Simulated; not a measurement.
# Single-point calculation, with input and output: K₂CuF₄

K₂CuF₄ (I4/mmm, 7 atoms in the cell), computed with DFT, PBEsol, PAW, plane waves, scalar-relativistic, spin-polarised.

The structure derives from an entry of the Crystallography Open Database. It belongs to a series of runs on one base structure; here: as the lowest typed start, symmetry off, default search. Figures and captions count atoms from 1; the log counts them from 0 in places.

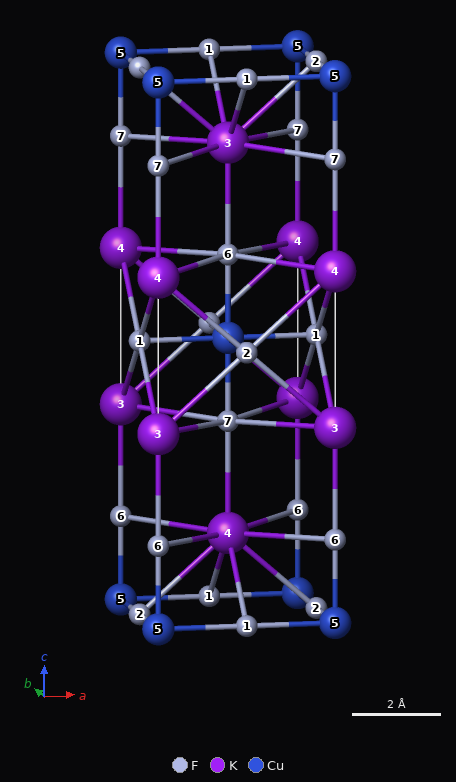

**Figure 1.** The structure as given in the input (ball-and-stick view of the cell 2 times as large as that of the calculation, set on its symmetry axes, seen slightly off an axis; atoms are numbered from 1 in the order of the input). An atom can appear more than once, as a periodic image.

## The input
```yaml
crystal:
  lattice:
    - [-2.0735, 2.0735, 6.365]
    - [2.0735, -2.0735, 6.365]
    - [2.0735, 2.0735, -6.365]
  atoms:
    - { symbol: F, position: [0.0, 0.5, 0.5] }
    - { symbol: F, position: [0.5, 0.0, 0.5] }
    - { symbol: K, position: [0.3569, 0.3569, 0.0] }
    - { symbol: K, position: [0.6431, 0.6431, 0.0] }
    - { symbol: Cu, position: [0.0, 0.0, 0.0], spin: 0.03 }
    - { symbol: F, position: [0.1523, 0.1523, 0.0] }
    - { symbol: F, position: [0.8477, 0.8477, 0.0] }
  symmetry: { detect: false, time_reversal: true }
magnetization:
  spin_polarized: true
hamiltonian:
  xc: pbesol
  pseudopotentials: { kind: paw }
basis:
  ecutwfc: 420
kpoints:
  mp_grid: { grid: [5, 5, 7] }
scf:
  occupations: { method: gaussian, width: 0.1 }
output:
  forces: true
  stress: true
  write_density: true
  write_potential: true
  elf: true
  volumetric_format: npy
```

Hardware: 2 threads of Arm Neoverse V2, 24 GiB of memory available, shared host.

Run as:
```bash
dft run input.yaml --threads 2 --pin off --max-ram 5120MiB --backend cpu --events-out ev --progress --plain --runs-dir out
```

## Output
```
basis.fft_grid_basis auto: the FFT boxes are laid along the combinations [[1, -1, 0], [0, 1, 0], [1, 0, 1]] of the cell's own vectors, 5.865, 7.008 and 4.147 Å long. The dense box has 40×48×30 points. Along the cell's own vectors, as sized, it would have 48×48×48, 1.92 times as many. [...]
Engine: dft, aarch64-unknown-linux-gnu
Pseudopotentials: kind: paw
Pseudopotential: F, paw, valence charge 7, recommended cutoff 420 eV (normal), F.paw
Pseudopotential: K, paw, valence charge 9, recommended cutoff 420 eV (normal), K.paw
Pseudopotential: Cu, paw, valence charge 19, recommended cutoff 420 eV (normal), Cu.paw
Functional definition: PBEsol
  exchange = pbesol_x
  correlation = pbesol_c
Crystal: 7 atoms, lattice volume = 109.463 Å³
Basis set: ecut = 420 eV, 2153 PW (Γ), FFT grids on a1−a2, a2, a1+a3, exchange–correlation on 80×96×60 points (8 copies of the dense FFT grid, shifted against one another)
Bands: 40, of which v1, the nominal top of the filled ones, is band 33 counted from 1 (32 counted from 0)
Symmetry: 1 space group operations
k-points: 88 of 175 (time reversal used)
Non-local potential: F, projectors of the file, l = 0: 2, l = 1: 2, l = 2: 1
Non-local potential: K, projectors of the file, l = 0: 3, l = 1: 2, l = 2: 2
Non-local potential: Cu, projectors of the file, l = 0: 3, l = 1: 2, l = 2: 3, l = 3: 1
PAW form: soft (Blöchl's): semilocal exchange-correlation on the pseudo side does not see the compensation charge
PAW frozen core: F, regenerated for the run's functional, and the local potential with it (the file was generated under x = pbe(κ = 0.804, μ = 0.2195149727645171), c = pbe(β = 0.06672455060314922))
PAW frozen core: K, regenerated for the run's functional, and the local potential with it (the file was generated under x = pbe(κ = 0.804, μ = 0.2195149727645171), c = pbe(β = 0.06672455060314922))
PAW frozen core: Cu, regenerated for the run's functional, and the local potential with it (the file was generated under x = pbe(κ = 0.804, μ = 0.2195149727645171), c = pbe(β = 0.06672455060314922))
PAW one-centre angular grid: F, 110 points (default); XC on 64 Gauss nodes
PAW one-centre angular grid: K, 110 points (default); XC on 64 Gauss nodes
PAW one-centre angular grid: Cu, 590 points (default); XC on 64 Gauss nodes
Initial density: superposition of atomic densities (chi_scale 0.1, normalization cell, long waves kept (reshape's long-wave potential 0.11 eV rms))
Starting moments: Σ|m| = 0.03 μB on 1 of 7 sites
Initial wavefunctions: pseudopotential atomic-orbital guess
Functional: x = pbesol(κ = 0.804, μ = 0.12345679012345678), c = pbesol(β = 0.046)
SCF iter   1: F=—  HF=-12837.932694 eV  |F-HF|=—  |Δ(HF+E_count)|=         —  Δρ=1.14e-1 (↑1.12e-1 ↓1.14e-1)  dr2=4.40e1  dr2_m=1.62e-3  M=0.011 μB ∫|m|=0.011 μB  β_m=0.30  ethr=3.10e-3  ⟨swp⟩=8.1  Hψ=31522  notcnv=0
preconditioner: auto → Kerker (q_TF=auto, 2.501 Å⁻¹)  [metal: Δε(μ)=0.005 eV  Ē_g=13.862 eV  σ=0.100 eV  W_gap=0.03  n_scr=32 (ndim 8)  ℏωp=25.8 eV  f_vac=0.082  D(μ)=4.28/eV (n_scr^D=32)]
spin=Collinear: Kerker preconditioning applied to the charge; magnetization (m = ρ↑ − ρ↓) channel mixes plain (no charge-response kernel on spin).
SCF iter   2: F=—  HF=-12828.955082 eV  |F-HF|=—  |Δ(HF+E_count)|=    8.98e0  Δρ=3.05e-2 (↑3.02e-2 ↓3.05e-2)  dr2=5.24e0  dr2_m=7.95e-5  M=0.026 μB ∫|m|=0.026 μB  β_m=0.30  ethr=3.10e-3  ⟨swp⟩=3.5  Hψ=17493  notcnv=0  defer=430
spin-set hold released at iteration 2 (site moments show no strong build): the magnetisation degrees of freedom join the quasi-Newton model from the next iteration; the mixer history was kept
SCF iter   3: F=—  HF=-12827.807188 eV  |F-HF|=—  |Δ(HF+E_count)|=    1.15e0  Δρ=1.60e-2 (↑1.58e-2 ↓1.60e-2)  dr2=1.96e0  dr2_m=2.02e-4  M=0.036 μB ∫|m|=0.036 μB  β_m=0.30  ethr=3.10e-3  ⟨swp⟩=2.5  Hψ=12347  notcnv=0  defer=424
SCF iter   4: F=—  HF=-12827.465598 eV  |F-HF|=—  |Δ(HF+E_count)|=   3.42e-1  Δρ=1.13e-2 (↑1.07e-2 ↓1.13e-2)  dr2=8.42e-1  dr2_m=1.65e-3  M=0.061 μB ∫|m|=0.062 μB  β_m=0.30  ethr=3.01e-3  ⟨swp⟩=2.9  Hψ=11514  notcnv=0  defer=404
SCF iter   5: F=—  HF=-12827.332678 eV  |F-HF|=—  |Δ(HF+E_count)|=   1.33e-1  Δρ=8.18e-3 (↑5.80e-3 ↓8.18e-3)  dr2=3.83e-1  dr2_m=9.41e-3  M=0.129 μB ∫|m|=0.130 μB  β_m=0.65  ethr=1.30e-3  ⟨swp⟩=4.0  Hψ=12998  notcnv=0  defer=404
SCF iter   6: F=—  HF=-12827.211906 eV  |F-HF|=—  |Δ(HF+E_count)|=   1.21e-1  Δρ=1.10e-2 (↑1.10e-2 ↓8.66e-3)  dr2=3.46e-2  dr2_m=9.15e-2  M=0.447 μB ∫|m|=0.454 μB  β_m=0.82  ethr=5.89e-4  ⟨swp⟩=4.5  Hψ=13808  notcnv=0  defer=404
SCF iter   7: F=-12827.242447 eV  HF=-12827.274022 eV  |F-HF|=3.16e-2  |Δ(HF+E_count)|=   6.21e-2  Δρ=1.84e-2 (↑1.56e-2 ↓1.84e-2)  dr2=6.82e-2  dr2_m=2.58e-1  M=0.795 μB ∫|m|=0.810 μB  β_m=0.66  ethr=5.33e-5  ⟨swp⟩=2.3  Hψ=14547  notcnv=0  defer=386
SCF iter   8: F=-12827.293076 eV  HF=-12827.304574 eV  |F-HF|=1.15e-2  |Δ(HF+E_count)|=   3.06e-2  Δρ=1.27e-2 (↑1.01e-2 ↓1.27e-2)  dr2=3.71e-2  dr2_m=1.22e-1  M=0.965 μB ∫|m|=0.993 μB  β_m=0.27  ethr=5.33e-5  ⟨swp⟩=2.2  Hψ=12769  notcnv=0  defer=386
SCF iter   9: F=-12827.310754 eV  HF=-12827.307167 eV  |F-HF|=3.59e-3  |Δ(HF+E_count)|=   2.59e-3  Δρ=3.53e-3 (↑2.43e-3 ↓3.53e-3)  dr2=1.00e-2  dr2_m=4.81e-3  M=0.999 μB ∫|m|=1.043 μB  β_m=0.69  ethr=5.33e-5  ⟨swp⟩=2.0  Hψ=12635  notcnv=0  defer=384
SCF iter  10: F=-12827.317871 eV  HF=-12827.303250 eV  |F-HF|=1.46e-2  |Δ(HF+E_count)|=   3.92e-3  Δρ=1.01e-2 (↑8.11e-3 ↓1.01e-2)  dr2=5.43e-3  dr2_m=8.11e-2  M=1.000 μB ∫|m|=1.068 μB  β_m=0.65  ethr=1.54e-5  ⟨swp⟩=2.0  Hψ=12894  notcnv=0  defer=384  recentre
SCF iter  11: F=-12827.319130 eV  HF=-12827.316951 eV  |F-HF|=2.18e-3  |Δ(HF+E_count)|=   1.37e-2  Δρ=2.47e-3 (↑1.93e-3 ↓2.47e-3)  dr2=2.59e-3  dr2_m=3.20e-3  M=0.999 μB ∫|m|=1.046 μB  β_m=0.74  ethr=8.36e-6  ⟨swp⟩=2.1  Hψ=13347  notcnv=0  defer=384
SCF iter  12: F=-12827.320692 eV  HF=-12827.320680 eV  |F-HF|=1.25e-5  |Δ(HF+E_count)|=   3.73e-3  Δρ=1.35e-3 (↑1.13e-3 ↓1.35e-3)  dr2=5.83e-4  dr2_m=1.19e-3  M=1.000 μB ∫|m|=1.051 μB  β_m=0.87  ethr=3.98e-6  ⟨swp⟩=2.0  Hψ=12456  notcnv=0  defer=384
SCF iter  13: F=-12827.320560 eV  HF=-12827.320829 eV  |F-HF|=2.69e-4  |Δ(HF+E_count)|=   1.50e-4  Δρ=1.65e-3 (↑9.48e-4 ↓1.65e-3)  dr2=3.79e-4  dr2_m=1.64e-3  M=1.000 μB ∫|m|=1.052 μB  β_m=0.69  ethr=8.98e-7  ⟨swp⟩=2.0  Hψ=12443  notcnv=0  defer=384
SCF iter  14: F=-12827.320954 eV  HF=-12827.320772 eV  |F-HF|=1.82e-4  |Δ(HF+E_count)|=   5.74e-5  Δρ=1.07e-3 (↑1.07e-3 ↓1.03e-3)  dr2=2.69e-5  dr2_m=1.10e-3  M=1.000 μB ∫|m|=1.053 μB  β_m=0.68  ethr=5.83e-7  ⟨swp⟩=2.0  Hψ=12371  notcnv=0  defer=384
SCF iter  15: F=-12827.320983 eV  HF=-12827.320962 eV  |F-HF|=2.09e-5  |Δ(HF+E_count)|=   1.90e-4  Δρ=2.13e-4 (↑1.89e-4 ↓2.13e-4)  dr2=1.55e-5  dr2_m=3.89e-5  M=1.000 μB ∫|m|=1.055 μB  β_m=0.84  ethr=4.14e-8  ⟨swp⟩=2.0  Hψ=10976  notcnv=0  defer=384
SCF iter  16: F=-12827.320983 eV  HF=-12827.320981 eV  |F-HF|=2.60e-6  |Δ(HF+E_count)|=   1.85e-5  Δρ=4.88e-5 (↑2.78e-5 ↓4.88e-5)  dr2=1.20e-5  dr2_m=6.19e-7  M=1.000 μB ∫|m|=1.055 μB  β_m=0.92  ethr=2.38e-8  ⟨swp⟩=2.2  Hψ=10849  notcnv=0  defer=384
SCF iter  17: F=-12827.320988 eV  HF=-12827.320989 eV  |F-HF|=1.17e-6  |Δ(HF+E_count)|=   8.01e-6  Δρ=2.86e-5 (↑1.54e-5 ↓2.86e-5)  dr2=4.17e-6  dr2_m=1.17e-7  M=1.000 μB ∫|m|=1.055 μB  β_m=0.96  ethr=1.84e-8  ⟨swp⟩=2.0  Hψ=10555  notcnv=0  defer=384
SCF iter  18: F=-12827.320989 eV  HF=-12827.320990 eV  |F-HF|=1.21e-6  |Δ(HF+E_count)|=   1.12e-6  Δρ=2.43e-5 (↑1.38e-5 ↓2.43e-5)  dr2=1.74e-6  dr2_m=7.63e-8  M=1.000 μB ∫|m|=1.055 μB  β_m=0.98  ethr=6.42e-9  ⟨swp⟩=2.0  Hψ=10648  notcnv=0  defer=384
SCF iter  19: F=-12827.320989 eV  HF=-12827.320990 eV  |F-HF|=4.16e-7  |Δ(HF+E_count)|=   1.71e-7  Δρ=1.09e-5 (↑8.67e-6 ↓1.09e-5)  dr2=5.46e-7  dr2_m=3.59e-9  M=1.000 μB ∫|m|=1.055 μB  β_m=0.94  ethr=2.67e-9  ⟨swp⟩=2.0  Hψ=9802  notcnv=0  defer=384
SCF iter  20: F=-12827.320990 eV  HF=-12827.320990 eV  |F-HF|=2.83e-8  |Δ(HF+E_count)|=   1.07e-7  Δρ=6.85e-6 (↑4.83e-6 ↓6.85e-6)  dr2=7.09e-8  dr2_m=8.17e-9  M=1.000 μB ∫|m|=1.055 μB  β_m=0.84  ethr=1.54e-10  ⟨swp⟩=14.6  Hψ=52190  notcnv=0
SCF iter  21: F=-12827.320990 eV  HF=-12827.320990 eV  |F-HF|=1.84e-8  |Δ(HF+E_count)|=   2.24e-8  Δρ=2.35e-6 (↑1.33e-6 ↓2.35e-6)  dr2=1.10e-8  dr2_m=1.17e-9  M=1.000 μB ∫|m|=1.055 μB  ethr=1.09e-10  ⟨swp⟩=7.0  Hψ=37635  notcnv=0
SCF 1 converged in 21 iterations: F = -12827.320990 eV  dr2 = 1.10e-8
  greatest PAW one-centre occupation: 1.000 electrons in one spin orbital (limit 2), on the Cu atom at site 4 (counted from 0), in its partial waves of l = 0
```

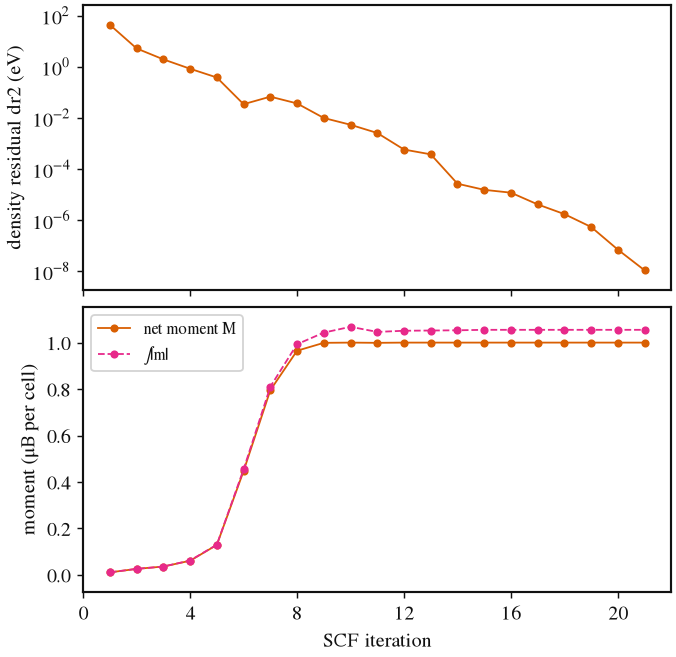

**Figure 2.** Convergence of the self-consistent field: density residual dr2 and magnetic moment against the SCF iteration. The residual falls almost steadily, with no more than small rises. The net moment goes from 0.0 to 1.0 μB per cell.

```
at 2 of the mixer's solves, the last at iteration 7, it left a direction of its history that read negative out of its fit and stepped the other way along it
SCF converged after 21 iterations
Magnetization: 1.0000 μB (33.0000 up, 32.0000 down)
Absolute magnetization: 1.0525 μB (∫|ρ↑−ρ↓|, with the PAW one-centre terms)
Spin contamination: 0.0010 ħ² per cell (⟨S²⟩ above its minimum at these occupations)
Per-site moments (μB) at R_I (Å): [(0.07731394911571507, 0.85531875), (0.07731486516988546, 0.85531875), (0.0004653165165087864, 1.0743801750000002), (0.0004653163346124695, 1.0743801749999997), (0.7150625378964899, 0.7997463375), (0.06241772405071817, 0.7997463375), (0.062417717311957784, 0.7997463375000001)]
Free energy (F): -12827.320990 eV
Harris-Foulkes:  -12827.320990 eV  (|F-HF|=1.84e-8)
Internal energy: -12827.315676 eV  (E = F + TS)
E sigma→0 (E₀):  -12827.318333 eV
Entropy (-TS):   -0.005314 eV (-0.759 meV/atom)
Fermi energy:    4.962994 eV
--- Per-component energies (eV) ---
  E_band       = -867.116869
  E_kinetic    = 1626.921360
  E_local      = -10415.181583  (includes V_loc(G=0)·N_el)
  E_nonlocal   = 716.870926
  E_hartree    = 4410.203106
  E_xc         = -669.308296
  E_vxc        = -846.759717  (∫ρ·V_xc dr)
  E_paw        = -3923.658903  (= ΣΔE_a)
  E_vpaw       = -769.383031  (= ΣTr[D̂ρ^β])
  E_aug_tail   = 0.008496  (compensation charges beyond the density's cutoff)
  E_ewald      = -4573.762526
  E_core_change = 0.591743  (= ΣΔE_core)
  E_smearing   = -0.005314  (= −TS)
  E_closure    = 0.000000  (closes the sum)
  Σ components = -12827.320990   (vs F -12827.320990, Δ=0.00e0)
--- Forces (eV/Å), atoms counted from 1 ---
  atom   1  F      0.00000000    -0.00000000    -0.00000000
  atom   2  F     -0.00000000     0.00000001     0.00000000
  atom   3  K     -0.00002589    -0.00002605     0.13163630
  atom   4  K      0.00002589     0.00002604    -0.13163626
  atom   5  Cu     0.00000000     0.00000001     0.00000000
  atom   6  F      0.00001893     0.00001901     0.02888411
  atom   7  F     -0.00001893    -0.00001902    -0.02888408
  max |Σ_I F_I| component: 8.28e-8 eV/Å
--- Stress (GPa, compression-positive) ---
       -1.964442       0.000766       0.000083
        0.000766      -1.964477       0.000083
        0.000083       0.000083      -0.744469
  P = ⅓ Tr σ = -1.5578 GPa (-15.578 kbar)
--- Band table (eV; the first three rows and the last of 176) ---
  k-point 0 ↑: bands = ["-107.3582", "-65.2132", "-64.7086", "-64.7083", "-23.6268", "-23.5671", "-17.6983", "-17.2533", "-17.0882", "-17.0687", "-7.2922", "-7.1583", "-7.1583", "-7.1327", "-7.1327", "-7.0373", "-0.5240", "-0.3188", "-0.3186", "0.1720", "1.0709", "1.0709", "1.3625", "1.4860", "1.4862", "1.6270", "1.8130", "1.8131", "2.7030", "2.7728", "3.1169", "3.1169", "3.2523", "8.1341", "11.4574", "11.7417", "12.2681", "12.7410", "13.3660", "13.6303"]
  k-point 1 ↑: bands = ["-107.3582", "-65.2132", "-64.7086", "-64.7084", "-23.6178", "-23.5660", "-17.6534", "-17.2807", "-17.0911", "-17.0773", "-7.3149", "-7.1925", "-7.1502", "-7.1355", "-7.1165", "-7.0357", "-0.7501", "-0.3777", "-0.3408", "0.1349", "0.7799", "0.9295", "1.0526", "1.4746", "1.5892", "1.6293", "1.6949", "1.7748", "2.9186", "3.1354", "3.1395", "3.2275", "3.5697", "8.7514", "11.6086", "11.7834", "12.6645", "13.0345", "13.4548", "13.8196"]
  k-point 2 ↑: bands = ["-107.3582", "-65.2132", "-64.7087", "-64.7084", "-23.5986", "-23.5645", "-17.5387", "-17.3412", "-17.1031", "-17.0919", "-7.3460", "-7.2689", "-7.1650", "-7.1475", "-7.1435", "-7.0466", "-1.3108", "-0.4536", "-0.4134", "0.1328", "0.4230", "0.4825", "0.8030", "1.3953", "1.5299", "1.6961", "1.8484", "1.9386", "3.2129", "3.2160", "3.2200", "4.0124", "4.0359", "10.1952", "11.6620", "11.7985", "13.0174", "13.3791", "13.6584", "13.9186"]
  k-point 87 ↓: bands = ["-106.4324", "-64.1061", "-63.9104", "-63.9103", "-23.5950", "-23.5648", "-17.3893", "-17.2091", "-16.9794", "-16.9728", "-7.3355", "-7.2705", "-7.1704", "-7.1510", "-7.1439", "-7.0541", "-1.1612", "-0.0845", "0.1295", "0.2626", "0.4836", "0.5796", "0.9771", "1.4505", "1.6204", "1.7629", "1.9231", "2.0437", "3.6160", "3.6600", "3.7128", "4.8811", "5.2864", "10.4724", "11.7002", "11.7746", "12.9661", "13.2885", "13.7013", "13.9018"]
```

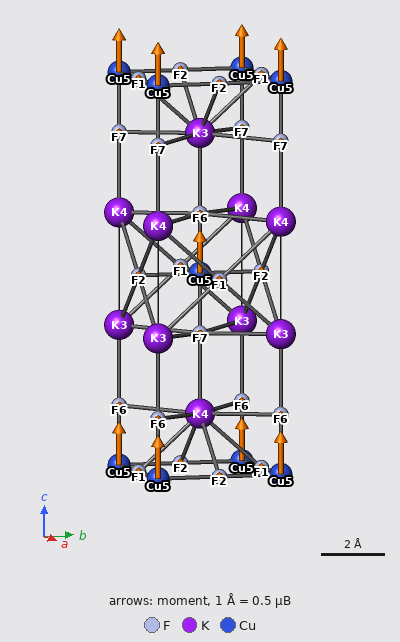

**Figure 3.** Magnetic moments of the sites as orange arrows (ball-and-stick view of the cell 2 times as large as that of the calculation, set on its symmetry axes, seen slightly off an axis; atoms are numbered from 1 in the order of the input); small moments hardly show. The run is collinear, so the axis drawn is arbitrary. Site moments: Cu5 (0.72 μB); F1, F2 (0.08 μB); F6, F7 (0.06 μB). They are counted near the atoms and needn't add up to the moment of the cell.

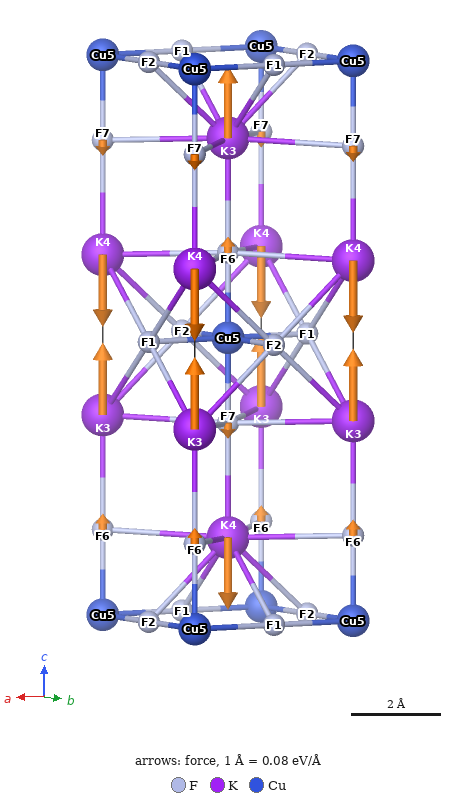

**Figure 4.** Forces on the atoms as orange arrows (ball-and-stick view of the cell 2 times as large as that of the calculation, set on its symmetry axes, seen at an oblique angle; atoms are numbered from 1 in the order of the input). The largest act on K3, K4 (0.13 eV/Å). The geometry is not a stationary point of this energy.

## Results in brief

```csv
quantity,value
outcome,converged
space group (tolerance 0.01 Å),I4/mmm (139)
electrons treated,65
free energy,−12827.3210 eV
Fermi energy,4.963 eV
net moment of the cell,1.00 μB
integrated absolute moment,1.05 μB
pressure,−1.56 GPa
largest force (length of the vector),0.132 eV/Å
wall time,2 min (CPU time 3.9 min)
peak memory,0.74 GiB
```
